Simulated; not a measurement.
## Geometry relaxation of Sn$_{4}$O$_{9}$ (part 4 of 6)

Sn$_{4}$O$_{9}$ (slab, 26 atoms in the cell); DFT PBEsol, scalar-relativistic, plane waves, PAW, PAW set soft_1, spin-polarised; cutoff 420 eV, 2×2×1 k-mesh, Gaussian smearing of 0.05 eV, collinear spins. The structure derives from an entry of the Crystallography Open Database. The input holds or restrains some coordinates. It belongs to a series of runs on one base structure; here: end point A relaxed.

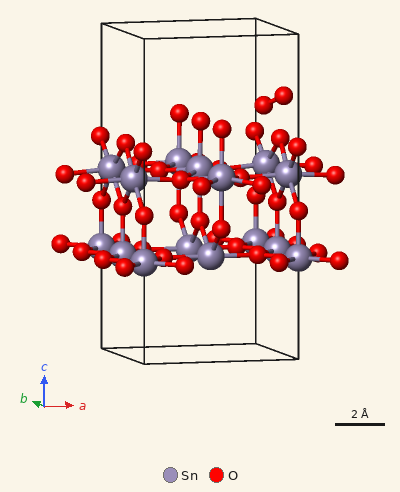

The geometry at step 8 of the log (ball-and-stick view of the cell of the calculation, with the vacuum cut short, seen slightly off an axis; bonded neighbours outside the cell are drawn too).

Trajectory as extended XYZ, continued
```
26
Lattice="6.6974 0.0000 0.0000 0.0000 6.3745 0.0000 0.0000 0.0000 17.3934" Properties=species:S:1:pos:R:3:forces:R:3 step=2 energy=-57672.00276
Sn    0.0000    0.0000    1.0000    0.0022   0.0272   1.5691
Sn    3.3487    1.5936    1.0000    0.0138   0.0072   0.1573
O     6.6966    0.0104    3.0025    0.0219  -0.0108  -0.3314
O     1.3040    1.5936    1.0000   -1.1470   0.0113  -1.0422
O     3.3487    0.0000    2.3040   -0.0331   0.0021  -0.4682
O     5.3934    1.5936    1.0000    1.1552   0.0258  -1.0551
Sn    3.3445    0.0019    4.3904    0.0728  -0.0777   1.0179
Sn    0.0187    1.5702    4.3559    0.1566  -0.1819  -1.1159
O     3.3553    0.0023    6.4147    0.0227   0.0105  -0.1269
O     4.6738    1.5937    4.2933    0.1269   0.0699  -0.3451
O     6.6536   -0.0413    5.6635   -0.2406  -0.6246  -1.2318
O     2.0403    1.5922    4.3156   -0.2135  -0.0914  -0.3228
Sn    0.0000    3.1873    1.0000    0.0094  -0.0369   1.9576
Sn    3.3487    4.7809    1.0000   -0.0104  -0.0064   0.1445
O     6.7034    3.1804    3.0313    0.0303   0.0459  -0.2341
O     1.3040    4.7809    1.0000   -1.1718  -0.0110  -1.0267
O     3.3487    3.1873    2.3040   -0.0188  -0.0048  -0.4815
O     5.3934    4.7809    1.0000    1.1744  -0.0167  -1.0018
Sn    3.3450    3.1854    4.3919    0.0346   0.0619   1.1678
Sn   -0.0240    4.8104    4.3118   -0.1793   0.0825  -0.0055
O     3.3331    3.1971    6.4099   -0.0695   0.0355  -0.2552
O     4.6453    4.7862    4.3054    0.0013   0.0692  -0.4135
O     6.6878    3.2574    5.6636   -0.3327   0.9908  -0.4289
O     2.0168    4.7762    4.3120   -0.2289  -0.0549  -0.2877
O     0.0415    1.4175    6.6197   -1.6134   0.8411   3.9832
O    -0.8967    2.3610    6.5953    2.4389  -1.1647   0.1778
26
Lattice="6.6974 0.0000 0.0000 0.0000 6.3745 0.0000 0.0000 0.0000 17.3934" Properties=species:S:1:pos:R:3:forces:R:3 step=3 energy=-57672.89420
Sn    0.0000    0.0000    1.0000    0.0037   0.0223   1.3454
Sn    3.3487    1.5936    1.0000    0.0173   0.0153   0.4110
O     6.6980    0.0114    2.9820    0.0137   0.0189  -0.1541
O     1.3040    1.5936    1.0000   -1.1217   0.0217  -1.0997
O     3.3487    0.0000    2.3040   -0.0345   0.0094  -0.3954
O     5.3934    1.5936    1.0000    1.1259   0.0393  -1.1193
Sn    3.3454   -0.0004    4.4273    0.0226   0.0252   0.1306
Sn    0.0255    1.5674    4.3417   -0.1238  -0.1457  -0.5211
O     3.3580    0.0029    6.4262    0.0165   0.0039   0.1988
O     4.6806    1.5986    4.2680   -0.1435   0.0661  -0.1222
O     6.6347   -0.0363    5.6280   -0.0708  -0.0535  -1.0670
O     2.0349    1.5870    4.2907    0.1073  -0.0234  -0.1763
Sn    0.0000    3.1873    1.0000    0.0091  -0.0304   1.8333
Sn    3.3487    4.7809    1.0000   -0.0153  -0.0123   0.3794
O     6.7061    3.1819    3.0181    0.0065   0.0307  -0.0281
O     1.3040    4.7809    1.0000   -1.1534  -0.0168  -1.0877
O     3.3487    3.1873    2.3040   -0.0244  -0.0110  -0.4122
O     5.3934    4.7809    1.0000    1.1576  -0.0262  -1.0543
Sn    3.3433    3.1870    4.4323   -0.0253  -0.0307   0.2042
Sn   -0.0358    4.8154    4.2926   -0.0147   0.1458   0.1179
O     3.3280    3.2007    6.4162   -0.0183   0.0177   0.1763
O     4.6411    4.7888    4.2715   -0.1206  -0.0241  -0.2723
O     6.6906    3.2673    5.6472    0.1779  -0.4635  -0.1164
O     2.0033    4.7734    4.2898    0.0355   0.0019  -0.1375
O     0.0134    1.3812    6.8091   -1.9410   2.3696   2.1591
O    -0.8288    2.3745    6.6501    2.1113  -1.9486   0.8078
26
Lattice="6.6974 0.0000 0.0000 0.0000 6.3745 0.0000 0.0000 0.0000 17.3934" Properties=species:S:1:pos:R:3:forces:R:3 step=5 energy=-57673.98769
Sn    0.0000    0.0000    1.0000    0.0058  -0.0078   1.7255
Sn    3.3487    1.5936    1.0000    0.0061   0.0000   0.7938
O     6.6998    0.0000    2.9754   -0.0023   0.0017  -0.3799
O     1.3040    1.5936    1.0000   -1.0991   0.0506  -1.2310
O     3.3487    0.0000    2.3040   -0.0146  -0.0184  -0.6663
O     5.3934    1.5936    1.0000    1.0988   0.0638  -1.2369
Sn    3.3527   -0.0013    4.4525   -0.0264   0.0812  -0.0999
Sn    0.0217    1.5616    4.3343   -0.2417   0.1726   0.1023
O     3.3699    0.0061    6.4575    0.0197  -0.0024   0.1633
O     4.6697    1.6052    4.2545   -0.2877   0.0115  -0.0185
O     6.6406    0.0116    5.6035    0.0174  -0.4838  -0.6034
O     2.0436    1.5826    4.2589    0.2580   0.0329  -0.0966
Sn    0.0000    3.1873    1.0000    0.0114   0.0105   2.3082
Sn    3.3487    4.7809    1.0000   -0.0087   0.0041   0.7962
O     6.7079    3.1935    3.0231   -0.0120  -0.0181  -0.2519
O     1.3040    4.7809    1.0000   -1.0767  -0.0414  -1.2642
O     3.3487    3.1873    2.3040   -0.0274   0.0084  -0.7154
O     5.3934    4.7809    1.0000    1.0839  -0.0512  -1.2389
Sn    3.3391    3.1864    4.4651   -0.0385  -0.0686  -0.1199
Sn   -0.0307    4.8175    4.3372    0.0502   0.0141   0.7324
O     3.3232    3.2043    6.4496    0.0556  -0.0265   0.2606
O     4.6396    4.7829    4.2438   -0.1625  -0.1122  -0.0834
O     6.7433    3.1903    5.6607    0.3429  -0.1944  -0.4289
O     2.0105    4.7745    4.2805    0.2690   0.0465  -0.0547
O    -0.0248    1.3798    7.1727   -0.9793   1.8062   0.8550
O    -0.7173    2.3667    6.9296    0.7587  -1.2807   0.7512
26
Lattice="6.6974 0.0000 0.0000 0.0000 6.3745 0.0000 0.0000 0.0000 17.3934" Properties=species:S:1:pos:R:3:forces:R:3 step=6 energy=-57674.32512
Sn    0.0000    0.0000    1.0000    0.0060  -0.0321   1.7271
Sn    3.3487    1.5936    1.0000   -0.0032  -0.0018   0.9612
O     6.6975   -0.0077    2.9578   -0.0108   0.0135  -0.0486
O     1.3040    1.5936    1.0000   -1.0541   0.0557  -1.3217
O     3.3487    0.0000    2.3040   -0.0050  -0.0304  -0.8403
O     5.3934    1.5936    1.0000    1.0520   0.0675  -1.3183
Sn    3.3535    0.0002    4.4585   -0.0355  -0.0758  -0.0414
Sn    0.0098    1.5596    4.3315   -0.1014   0.0462   0.0727
O     3.3746    0.0073    6.4731    0.0275   0.0187   0.0560
O     4.6497    1.6051    4.2451   -0.0002  -0.0162   0.0116
O     6.6453   -0.0009    5.5823    0.0248   0.0375  -0.0313
O     2.0517    1.5828    4.2395    0.0229   0.0002  -0.0296
Sn    0.0000    3.1873    1.0000    0.0109   0.0409   2.4106
Sn    3.3487    4.7809    1.0000   -0.0027   0.0039   0.9744
O     6.7056    3.1959    3.0098   -0.0156  -0.0302  -0.1409
O     1.3040    4.7809    1.0000   -1.0162  -0.0516  -1.3635
O     3.3487    3.1873    2.3040   -0.0290   0.0088  -0.9021
O     5.3934    4.7809    1.0000    1.0224  -0.0615  -1.3494
Sn    3.3354    3.1818    4.4756   -0.0845   0.0814  -0.0506
Sn   -0.0250    4.8126    4.3667    0.0483  -0.1445   0.3152
O     3.3313    3.1979    6.4743    0.0611  -0.0542   0.1214
O     4.6330    4.7733    4.2342   -0.0298  -0.0580   0.0013
O     6.7722    3.1715    5.6327    0.2138  -0.2716  -0.1636
O     2.0271    4.7764    4.2731    0.1106   0.0103  -0.0329
O    -0.0493    1.4401    7.3564    0.3838  -0.3656   0.8417
O    -0.7079    2.3635    7.0345   -0.5950   0.8092   0.1415
26
Lattice="6.6974 0.0000 0.0000 0.0000 6.3745 0.0000 0.0000 0.0000 17.3934" Properties=species:S:1:pos:R:3:forces:R:3 step=7 energy=-57674.47012
Sn    0.0000    0.0000    1.0000    0.0035  -0.0347   2.0005
Sn    3.3487    1.5936    1.0000   -0.0061  -0.0036   1.0223
O     6.6961   -0.0135    2.9648   -0.0071  -0.0267   0.0959
O     1.3040    1.5936    1.0000   -1.0217   0.0445  -1.3550
O     3.3487    0.0000    2.3040    0.0035  -0.0618  -0.8388
O     5.3934    1.5936    1.0000    1.0209   0.0576  -1.3465
Sn    3.3562   -0.0065    4.4623    0.0105   0.0311   0.0205
Sn    0.0033    1.5585    4.3548   -0.0283  -0.2090  -0.2683
O     3.3840    0.0093    6.4834    0.0194   0.0360  -0.0172
O     4.6446    1.5997    4.2533    0.0680  -0.0149  -0.0009
O     6.6568    0.0045    5.6093    0.0189   0.0310   0.1201
O     2.0550    1.5790    4.2382   -0.0523   0.0068   0.0080
Sn    0.0000    3.1873    1.0000    0.0095   0.0402   2.5378
Sn    3.3487    4.7809    1.0000    0.0031   0.0054   1.0388
O     6.7037    3.1921    3.0084   -0.0007   0.0152   0.0826
O     1.3040    4.7809    1.0000   -0.9764  -0.0509  -1.3968
O     3.3487    3.1873    2.3040   -0.0257   0.0114  -0.9133
O     5.3934    4.7809    1.0000    0.9840  -0.0616  -1.3915
Sn    3.3342    3.1779    4.4832   -0.0259  -0.0481   0.1025
Sn   -0.0143    4.8028    4.4103   -0.0264   0.0647  -0.1065
O     3.3498    3.1794    6.4961    0.0655  -0.0813  -0.0460
O     4.6363    4.7614    4.2462    0.0911   0.0104   0.0502
O     6.7914    3.1501    5.6346    0.0398  -0.1322   0.3299
O     2.0424    4.7735    4.2777   -0.1120  -0.0020  -0.0056
O    -0.0783    1.5036    7.5384   -0.3105   0.3622   0.1853
O    -0.7348    2.4145    7.1461    0.2539   0.0108   0.0905
26
Lattice="6.6974 0.0000 0.0000 0.0000 6.3745 0.0000 0.0000 0.0000 17.3934" Properties=species:S:1:pos:R:3:forces:R:3 step=8 energy=-57674.57386
Sn    0.0000    0.0000    1.0000    0.0039  -0.0446   1.9933
Sn    3.3487    1.5936    1.0000   -0.0044   0.0019   0.9956
O     6.6951   -0.0244    2.9649   -0.0051   0.0329   0.2171
O     1.3040    1.5936    1.0000   -1.0576   0.0404  -1.3277
O     3.3487    0.0000    2.3040    0.0068  -0.1009  -0.7686
O     5.3934    1.5936    1.0000    1.0579   0.0535  -1.3210
Sn    3.3599   -0.0042    4.4642   -0.0254   0.0773   0.0120
Sn    0.0016    1.5512    4.3518   -0.0024   0.0623   0.0050
O     3.4033    0.0730    6.4851    0.0125   0.1502  -0.0085
O     4.6455    1.6021    4.2451    0.1090  -0.0068  -0.0418
O     6.6518    0.0238    5.6451    0.0277  -0.0311  -0.1289
O     2.0531    1.5798    4.2372   -0.0832  -0.0306  -0.0401
Sn    0.0000    3.1873    1.0000    0.0094   0.0467   2.7326
Sn    3.3487    4.7809    1.0000    0.0011  -0.0011   1.0306
O     6.7050    3.1987    3.0213   -0.0049   0.0141   0.0773
O     1.3040    4.7809    1.0000   -0.9689  -0.0529  -1.4025
O     3.3487    3.1873    2.3040   -0.0286   0.0542  -0.8483
O     5.3934    4.7809    1.0000    0.9749  -0.0648  -1.3964
Sn    3.3307    3.1759    4.4923   -0.0259  -0.0890   0.0526
Sn   -0.0153    4.8199    4.4394    0.0142  -0.1438  -0.0663
O     3.3627    3.1068    6.5025    0.0481  -0.1558  -0.0554
O     4.6406    4.7588    4.2701   -0.0363   0.0103   0.0682
O     6.8188    3.1529    5.6737    0.0264  -0.0813  -0.0988
O     2.0389    4.7756    4.2980    0.0279   0.0271   0.0348
O    -0.1574    1.6680    7.6203   -0.3525   0.4015   0.0804
O    -0.7576    2.5856    7.1475    0.2759  -0.1699   0.2047
26
Lattice="6.6974 0.0000 0.0000 0.0000 6.3745 0.0000 0.0000 0.0000 17.3934" Properties=species:S:1:pos:R:3:forces:R:3 step=9 energy=-57674.72497
Sn    0.0000    0.0000    1.0000    0.0037  -0.0586   2.1035
Sn    3.3487    1.5936    1.0000   -0.0025   0.0106   1.0212
O     6.6945   -0.0352    2.9704   -0.0042  -0.0112   0.1472
O     1.3040    1.5936    1.0000   -1.0681   0.0340  -1.3226
O     3.3487    0.0000    2.3040    0.0169  -0.1814  -0.7479
O     5.3934    1.5936    1.0000    1.0701   0.0470  -1.3173
Sn    3.3645    0.0076    4.4664   -0.0225  -0.1053  -0.0088
Sn    0.0007    1.5466    4.3474    0.0191   0.0899   0.0832
O     3.4212    0.2259    6.4856    0.0022   0.4119  -0.0197
O     4.6538    1.6013    4.2091    0.0891  -0.0179  -0.0765
O     6.6596    0.0289    5.6505    0.0134   0.0200  -0.0243
O     2.0478    1.5762    4.2030   -0.0702  -0.0425  -0.0556
Sn    0.0000    3.1873    1.0000    0.0086   0.0525   2.8100
Sn    3.3487    4.7809    1.0000   -0.0006  -0.0095   1.0326
O     6.7050    3.1976    3.0271    0.0001   0.1106   0.0711
O     1.3040    4.7809    1.0000   -0.9599  -0.0587  -1.4047
O     3.3487    3.1873    2.3040   -0.0273   0.1205  -0.8264
O     5.3934    4.7809    1.0000    0.9645  -0.0717  -1.3984
Sn    3.3280    3.1578    4.4987    0.0034   0.0580   0.0980
Sn   -0.0110    4.8171    4.4620    0.0361  -0.2256  -0.1903
O     3.3910    2.9527    6.5042    0.0292  -0.3674  -0.0995
O     4.6377    4.7516    4.3190   -0.0365   0.0368   0.0985
O     6.8550    3.1417    5.6884   -0.0581   0.0032  -0.1325
O     2.0501    4.7753    4.3357    0.0509   0.0292   0.0656
O    -0.2634    1.7958    7.7228   -0.3133   0.4526  -0.0631
O    -0.7654    2.7415    7.1917    0.2560  -0.3267   0.1559
26
Lattice="6.6974 0.0000 0.0000 0.0000 6.3745 0.0000 0.0000 0.0000 17.3934" Properties=species:S:1:pos:R:3:forces:R:3 step=11 energy=-57675.34642
Sn    0.0000    0.0000    1.0000    0.0057  -0.0618   2.1846
Sn    3.3487    1.5936    1.0000    0.0034   0.0099   1.1088
O     6.6965   -0.0531    2.9726   -0.0080  -0.0395   0.0383
O     1.3040    1.5936    1.0000   -1.1150   0.0457  -1.3105
O     3.3487    0.0000    2.3040    0.0239  -0.3641  -0.7598
O     5.3934    1.5936    1.0000    1.1231   0.0588  -1.3081
Sn    3.3716    0.0333    4.4746   -0.0115   0.0703   0.4018
Sn    0.0004    1.5456    4.3287    0.0085   0.0702   0.4211
O     3.4378    0.6136    6.4516   -0.1038   2.2953  -0.0902
O     4.6679    1.6072    4.1193    0.0784   0.0740  -0.2325
O     6.6661    0.0521    5.6608    0.0282  -0.0528  -0.2678
O     2.0378    1.5780    4.1291   -0.0829   0.0642  -0.1783
Sn    0.0000    3.1873    1.0000    0.0122   0.0613   2.9702
Sn    3.3487    4.7809    1.0000   -0.0082  -0.0121   1.1004
O     6.7086    3.2193    3.0383   -0.0001   0.1579  -0.0327
O     1.3040    4.7809    1.0000   -0.9120  -0.0655  -1.4518
O     3.3487    3.1873    2.3040   -0.0279   0.3173  -0.8781
O     5.3934    4.7809    1.0000    0.9141  -0.0816  -1.4366
Sn    3.3261    3.1345    4.5079    0.0374   0.0127  -0.1514
Sn   -0.0056    4.8283    4.4896    0.1156  -0.2133  -0.0661
O     3.4035    2.6018    6.4715    0.0475  -2.4084  -0.0681
O     4.6323    4.7496    4.4127   -0.2066  -0.0222   0.1856
O     6.8824    3.1350    5.7097   -0.1814   0.1527  -0.1942
O     2.0677    4.7786    4.4138    0.2238  -0.0249   0.1153
O    -0.3737    2.0288    7.8481   -0.4291   0.7382  -0.3791
O    -0.7852    2.9608    7.2123    0.4647  -0.7814   0.2796
26
Lattice="6.6974 0.0000 0.0000 0.0000 6.3745 0.0000 0.0000 0.0000 17.3934" Properties=species:S:1:pos:R:3:forces:R:3 step=12 energy=-57676.52869
Sn    0.0000    0.0000    1.0000    0.0055  -0.0915   1.9110
Sn    3.3487    1.5936    1.0000    0.0054  -0.0042   0.9291
O     6.6969   -0.0616    2.9728   -0.0087   0.0018   0.3429
O     1.3040    1.5936    1.0000   -1.1355   0.0499  -1.2090
O     3.3487    0.0000    2.3040    0.0265  -0.3975  -0.4156
O     5.3934    1.5936    1.0000    1.1455   0.0627  -1.2087
Sn    3.3734    0.0538    4.4912   -0.0138  -0.3374  -0.4421
Sn   -0.0009    1.5464    4.3236    0.0280   0.0944   0.1446
O     3.4338    0.7999    6.4355   -0.0906   2.9523   0.1781
O     4.6747    1.6130    4.0797   -0.0375   0.0047   0.0034
O     6.6679    0.0547    5.6529    0.0111   0.0403  -0.0439
O     2.0305    1.5821    4.0978    0.0313   0.0047   0.0305
Sn    0.0000    3.1873    1.0000    0.0122   0.0935   2.6814
Sn    3.3487    4.7809    1.0000   -0.0096   0.0031   0.9109
O     6.7097    3.2287    3.0415    0.0004   0.1298   0.2777
O     1.3040    4.7809    1.0000   -0.9237  -0.0701  -1.3714
O     3.3487    3.1873    2.3040   -0.0336   0.3663  -0.5875
O     5.3934    4.7809    1.0000    0.9258  -0.0861  -1.3543
Sn    3.3259    3.1187    4.5083    0.0347   0.4567  -0.8695
Sn   -0.0032    4.8288    4.4986    0.1280  -0.3248  -0.4109
O     3.4075    2.4092    6.4446    0.0332  -3.0495   0.1453
O     4.6221    4.7484    4.4524   -0.1529   0.0036   0.3743
O     6.8878    3.1314    5.7205   -0.1799   0.1935  -0.2332
O     2.0827    4.7787    4.4468    0.1680   0.0151   0.2959
O    -0.4004    2.0916    7.8782   -0.2756   0.4539  -0.1703
O    -0.7773    3.0237    7.2239    0.3061  -0.5658   0.0912
26
Lattice="6.6974 0.0000 0.0000 0.0000 6.3745 0.0000 0.0000 0.0000 17.3934" Properties=species:S:1:pos:R:3:forces:R:3 step=13 energy=-57676.97833
Sn    0.0000    0.0000    1.0000    0.0022  -0.1661   1.5961
Sn    3.3487    1.5936    1.0000    0.0066   0.0049   0.4882
O     6.6930   -0.0663    2.9753   -0.0183   0.1204   0.6981
O     1.3040    1.5936    1.0000   -1.1743   0.0439  -1.0620
O     3.3487    0.0000    2.3040    0.0306  -0.4633  -0.1027
O     5.3934    1.5936    1.0000    1.1857   0.0583  -1.0664
Sn    3.3735    0.0728    4.4587   -0.0532  -0.9910  -1.0198
Sn   -0.0130    1.5619    4.3100    0.1898  -0.0384   0.1226
O     3.4332    0.9577    6.4046    0.0224  -1.4315   0.4241
O     4.6632    1.6265    4.0292    0.1004  -0.0667   0.4345
O     6.6721    0.0510    5.6614   -0.0291   0.8163   0.0114
O     2.0286    1.5961    4.0535   -0.0904  -0.1409   0.4134
Sn    0.0000    3.1873    1.0000    0.0064   0.1789   2.4234
Sn    3.3487    4.7809    1.0000   -0.0074  -0.0085   0.3785
O     6.7084    3.2511    3.0469   -0.0119   0.0350   0.3594
O     1.3040    4.7809    1.0000   -0.9902  -0.0516  -1.2310
O     3.3487    3.1873    2.3040   -0.0443   0.5085  -0.2866
O     5.3934    4.7809    1.0000    0.9916  -0.0685  -1.2223
Sn    3.3162    3.1264    4.4608    0.0331   1.0580  -1.2202
Sn   -0.0012    4.8453    4.5189    0.1488  -0.6575  -0.9661
O     3.4008    2.2704    6.4078   -0.0636   1.3964   0.3167
O     4.6101    4.7524    4.5308    0.0699   0.0773   0.2956
O     6.9160    3.1588    5.6900   -0.3475   0.1734  -0.0910
O     2.1002    4.7971    4.5019   -0.0547   0.0937   0.2122
O    -0.4778    2.2104    7.8262   -0.1115  -0.4988   0.8966
O    -0.7657    3.2040    7.2416    0.2078   0.0198  -0.8016
26
Lattice="6.6974 0.0000 0.0000 0.0000 6.3745 0.0000 0.0000 0.0000 17.3934" Properties=species:S:1:pos:R:3:forces:R:3 step=14 energy=-57677.16606
Sn    0.0000    0.0000    1.0000    0.0085  -0.1524   2.1173
Sn    3.3487    1.5936    1.0000    0.0063  -0.0167   0.3821
O     6.6990   -0.0581    3.0123   -0.0284  -0.0204  -0.3410
O     1.3040    1.5936    1.0000   -1.1989   0.0561  -1.0270
O     3.3487    0.0000    2.3040    0.0455  -0.5094  -0.0542
O     5.3934    1.5936    1.0000    1.2108   0.0682  -1.0251
Sn    3.3799    0.0396    4.4419    0.0045   0.1866  -0.4456
Sn    0.0038    1.5629    4.3317    0.0063  -0.0824   0.3121
O     3.4108    0.9375    6.4091   -0.0364   0.1508   0.2467
O     4.6793    1.6207    4.0870   -0.2169   0.0021   0.0826
O     6.6787    0.0815    5.6700   -0.0064  -0.3059  -0.1749
O     2.0356    1.5862    4.1041    0.0879   0.0229   0.0244
Sn    0.0000    3.1873    1.0000    0.0171   0.1564   2.6072
Sn    3.3487    4.7809    1.0000   -0.0136   0.0144   0.1875
O     6.7131    3.2443    3.0742    0.0065   0.1240  -0.1359
O     1.3040    4.7809    1.0000   -1.0386  -0.0613  -1.1691
O     3.3487    3.1873    2.3040   -0.0249   0.5307  -0.2412
O     5.3934    4.7809    1.0000    1.0421  -0.0776  -1.1441
Sn    3.3232    3.1525    4.4325    0.1248  -0.1254  -0.6737
Sn    0.0037    4.8318    4.4989    0.1109  -0.0276   0.1602
O     3.3627    2.2870    6.3958    0.0319  -0.1870   0.3550
O     4.6332    4.7558    4.5605   -0.3634  -0.0182   0.1277
O     6.8712    3.1272    5.7288   -0.2245   0.5934  -0.2275
O     2.0828    4.7938    4.5217    0.3161  -0.0172   0.1064
O    -0.4507    2.2336    7.9239   -0.3008   0.2041   0.2339
O    -0.8305    3.1452    7.2419    0.4337  -0.5085  -0.2819
```

Run time: the PBEsol relaxation behind this (26 atoms in its input) took 7 min on 4 threads of AMD EPYC 9R45 (Zen 5), with a peak memory of 3.1 GiB. The command was `dft run input.yaml --threads 4 --pin off --max-ram 10240MiB --backend cpu --events-out ev --progress --plain --runs-dir out`. The host was shared, so the time is rough. The program was a development build.
